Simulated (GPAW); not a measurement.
# Band structure of BaTe

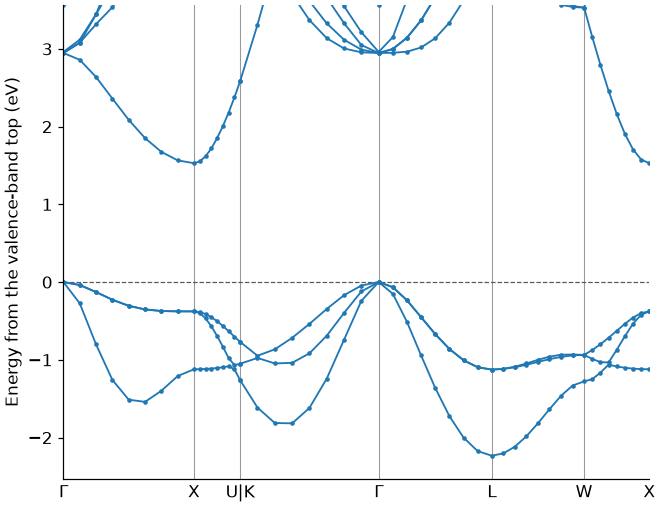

BaTe in the cubic space group Fm3̄m, with a = 6.986 Å. The plot shows bands taken from a PBE calculation by GPAW (a plane-wave cutoff of 450 eV). Dots are the computed points. Zero is the top of the valence band.

On the lines shown, the highest filled state is at Γ, the lowest empty one at X. The gap between them is 1.53 eV and indirect; the smallest vertical gap is 1.91 eV, at X. The uppermost set of filled bands, three in number, spans 2.2 eV on these lines. PBE as a rule gives too small a gap, so the measured one is probably larger. The run leaves out spin–orbit coupling, which for Te splits and shifts bands noticeably.

Wall times in the study that this comes from, which may hold more runs than are used here (GPAW, PBE, BaTe, 2 atoms, cutoff 450 eV), all on 4 MPI ranks of Arm Neoverse V1, shared host:

| run | k-mesh | wall time |
| --- | --- | --- |
| SCF | 6×6×6 | 5.8 s |
| bands | – | 8.8 s |

Each time is that of one step. Some steps read the files of earlier runs, which need not all be listed here.
